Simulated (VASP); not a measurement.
# The band structure of MoS₂

MoS₂ (space group R3m, No. 160); a = 3.175 Å and c = 18.483 Å. The bands below were calculated in VASP with the r²SCAN functional (7 × 7 × 7 k-points). Zero is the top of the valence band.

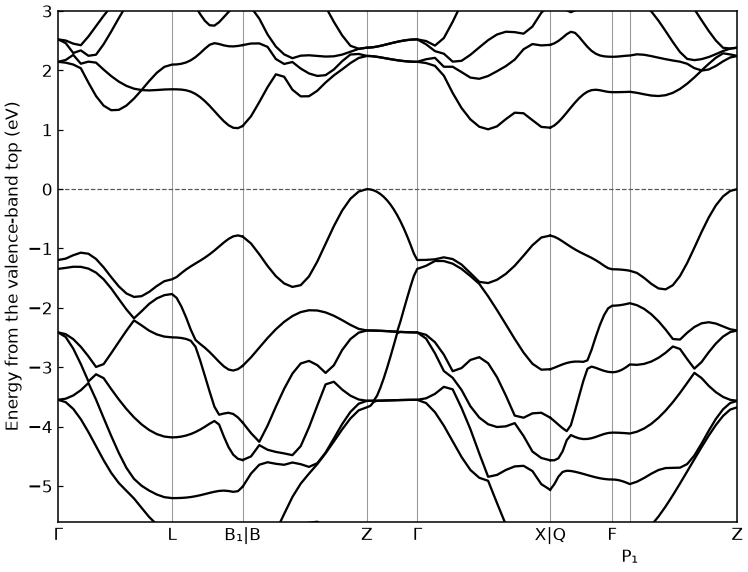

On the lines shown, the highest filled state is at Z, the lowest empty one between X and Γ (about 47 % of the way from X). That makes an indirect gap of 1.01 eV. Vertical transitions start at 1.81 eV, between B₁ and L (about 7 % of the way from B₁). Spin–orbit coupling isn't included.

| point | highest filled (eV) | lowest empty (eV) | difference (eV) |
| --- | --- | --- | --- |
| Γ | −1.19 | 2.14 | 3.34 |
| L | −1.52 | 1.68 | 3.20 |
| B₁ | −0.80 | 1.06 | 1.86 |
| B | −0.80 | 1.06 | 1.86 |
| Z | 0.00 | 2.24 | 2.24 |
| X | −0.78 | 1.03 | 1.82 |
| Q | −0.78 | 1.03 | 1.82 |
| F | −1.35 | 1.63 | 2.98 |
| P₁ | −1.37 | 1.64 | 3.01 |

The run (VASP, SCF and bands, r2SCAN+rVV10, MoS2, 3 atoms, k-mesh 7×7×7, cutoff 400 eV) took 5.2 min on 2 MPI ranks of AMD EPYC 7R43 (Zen 3), shared host.
